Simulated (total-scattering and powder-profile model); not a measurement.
# Lines and peaks in the powder pattern of ZnO

Zincite (ZnO) in the hexagonal space group P6₃mc; a = 3.249 Å and c = 5.206 Å. The scan is simulated, not measured: kinematic lines for neutrons of 1.909 Å (nuclear scattering alone), an instrument's peak width, crystallites of 40 nm and a microstrain of 0.1 %, a background and counting noise; each point is the mean of two steps.

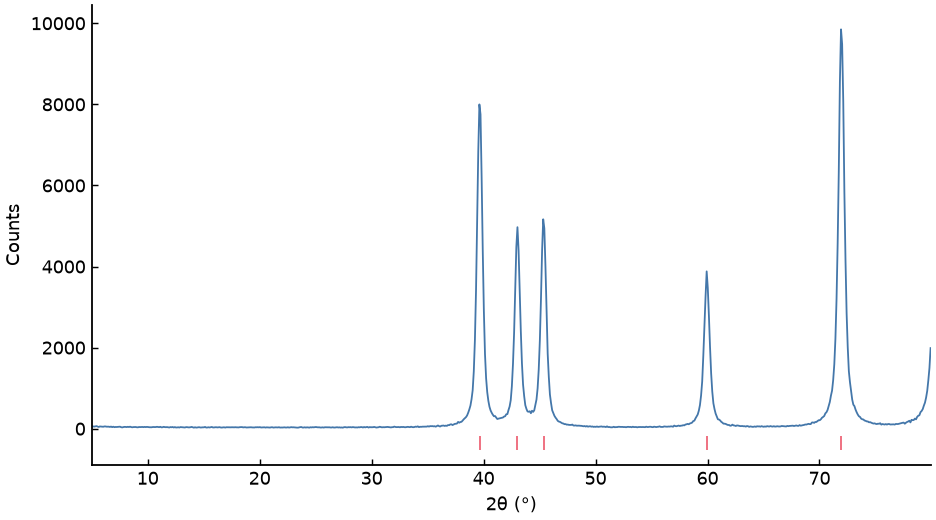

The ticks mark the lines that reach 0.4 % of the strongest; all five that reach 3 % of the strongest form maxima of their own. The highest peak, at 71.95°, is (110) with d = 1.625 Å.
